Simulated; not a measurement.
# Lattice vibrations of AlN along high-symmetry lines

AlN, cubic, space group Fm3̄m (No. 225), with a = 4.018 Å. Frequencies computed with LDA from force constants that density-functional perturbation theory gave on 4 × 4 × 4 wavevectors (a plane-wave cutoff of 1143 eV and 8 × 8 × 8 k-points).

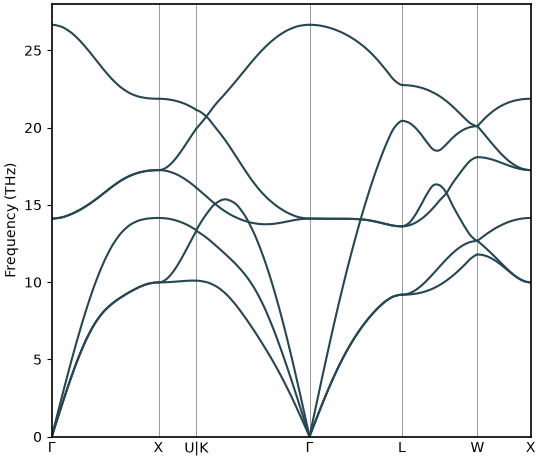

The primitive cell holds two atoms, which makes six branches: three acoustic ones and three optical ones. The highest frequency on these lines is 26.65 THz, at Γ. The slopes of the acoustic branches next to Γ give speeds of sound towards X of 8.7 km/s for the two transverse waves and 10.9 km/s for the longitudinal one. Along Γ–X, for example, the two lowest branches coincide: they are the transverse acoustic pair, which reaches 9.98 THz at X. Close to Γ the long-range electric field of the longitudinal optical vibrations matters: towards X the highest mode starts at 26.65 THz, while without that field no zone-centre mode would lie above 14.11 THz.

AlN normally takes another structure (P6₃mc).

Run time: 67 s on 2 threads of Arm Neoverse V2, shared host (DFPT phonons, LDA, AlN, 2 atoms, k-mesh 8×8×8, cutoff 1142.9 eV, q-mesh 4×4×4).
